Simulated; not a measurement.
# Magnetic order in a calculation of TiBrO

TiBrO in the orthorhombic space group Pmmn. Collinear spins, PBEsol+U. Arrows show the moments; their direction in space is only a way to draw them. Other atoms are drawn small. Thin lines mark a cell that repeats in the calculation.

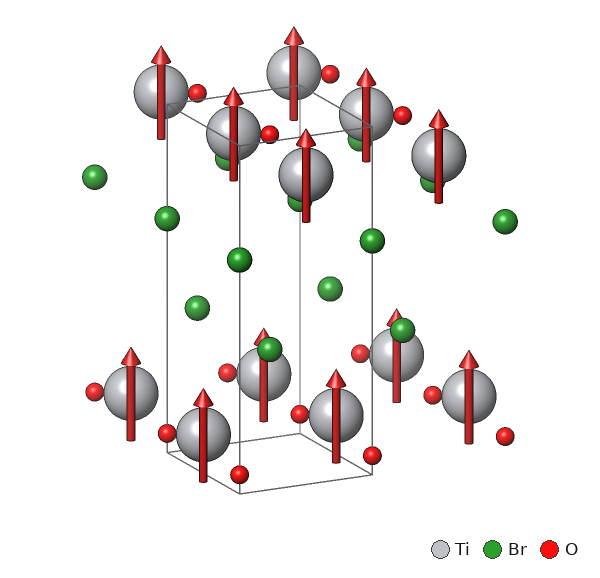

The Ti atoms carry 0.68 μB each, as the program attributes them to the atoms. All Ti moments point the same way: the order is ferromagnetic. Whether this order is the lowest in energy takes runs of other orders to tell.

Measured cost: 19 s on 4 threads of Arm Neoverse V1, shared host (SCF, PBEsol+U, spin-polarised, TiBrO, 6 atoms, k-mesh 10×8×4, cutoff 420 eV).
